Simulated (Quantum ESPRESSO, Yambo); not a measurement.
Related calculations, starting from NaCl (Fm-3m).

The database entry behind the starting cell differs from later determinations by our own check (an axis about 0.4 % short against later determinations), so it need not match the best structure at ambient conditions.

```
Na Cl
1.0
     0.00000    2.81000    2.81000
     2.81000    0.00000    2.81000
     2.81000    2.81000    0.00000
Na Cl
1 1
Direct
  0.00000 0.00000 0.00000
  0.50000 0.50000 0.50000
```

The cell and positions come from the Crystallography Open Database and are kept as given unless a step says otherwise.

G0W0 on PBE (4×4×4 mesh, Godby-Needs plasmon pole) with the bands raised and the other setting held. Program: Yambo 5.3.0.

```csv
run,1000 / bands,G0W0 gap (eV)
"531 bands, screening to 210.9 eV",1.883,8.181
"382 bands, screening to 210.9 eV",2.618,8.175
"251 bands, screening to 210.9 eV",3.984,8.155
"73 bands, screening to 210.9 eV",13.7,8.000
"38 bands, screening to 210.9 eV",26.32,7.926
```

Fit the values against 1000 / bands by a straight line and predict the withheld run, 140 bands, screening to 210.9 eV (1000 / bands = 7.143). How good is the prediction?

Least squares: the means are x = 9.7 and y = 8.087 eV; Σ(x − x̄)(y − ȳ) = -4.762 and Σ(x − x̄)² = 436, so the slope is -0.01092.

G0W0: 8.193 −0.01092 x eV, with an r.m.s. residual of 0.023 eV. It predicts 8.115 eV; the run gave 8.093 eV, a miss of −0.022 eV, 9 % of the range of the series. The form holds roughly.

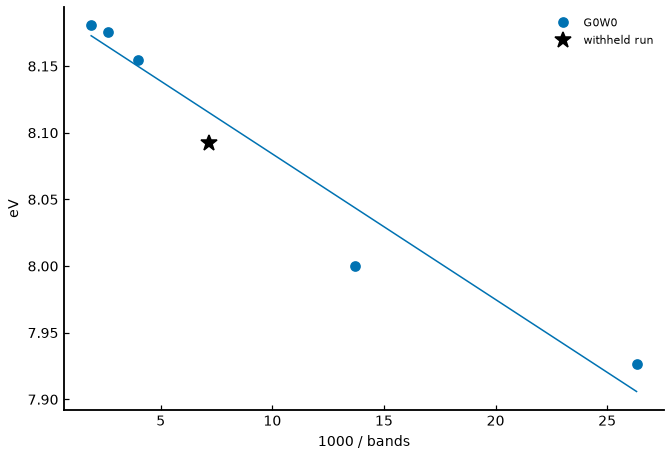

The fit and the withheld run.

An intercept here is a limit in this one setting alone. Bands and cutoff are coupled, so one setting never gives the basis limit.

Limits: not at the basis limit; coarse k mesh.

Wall times in the study that this comes from, which may hold more runs than are used here (PBE, NaCl, 2 atoms, cutoff 76 Ry), all on 4 MPI ranks of Arm Neoverse V1, shared host:

| program | run | k-mesh | bands | wall time |
| --- | --- | --- | --- | --- |
| Quantum ESPRESSO's pw.x | SCF | 6×6×6 | – | 4.3 s |
| Quantum ESPRESSO's pw.x | states at fixed density | 4×4×4 | 531 | 89 s |

Each time is that of one step. Some steps read the files of earlier runs, which need not all be listed here.

[Paths, hosts, dates, memory and timing lines, banners, echoed tables and standing remarks are left out of the program output.]

[Logs are printed without paths, hosts, clocks, repeated set-up lines and the standing remarks that a program may print on its own settings, such as how far it seeks lower states.]

[Runs of the session that timed out or met a known fault of the program may be left out.]

[Hosts, paths, dates, database ids (printed as entryN), source tags and the programs' standing remarks are cut or masked in the printed files.]

[This study's Quantum ESPRESSO runs used version 7.5.]
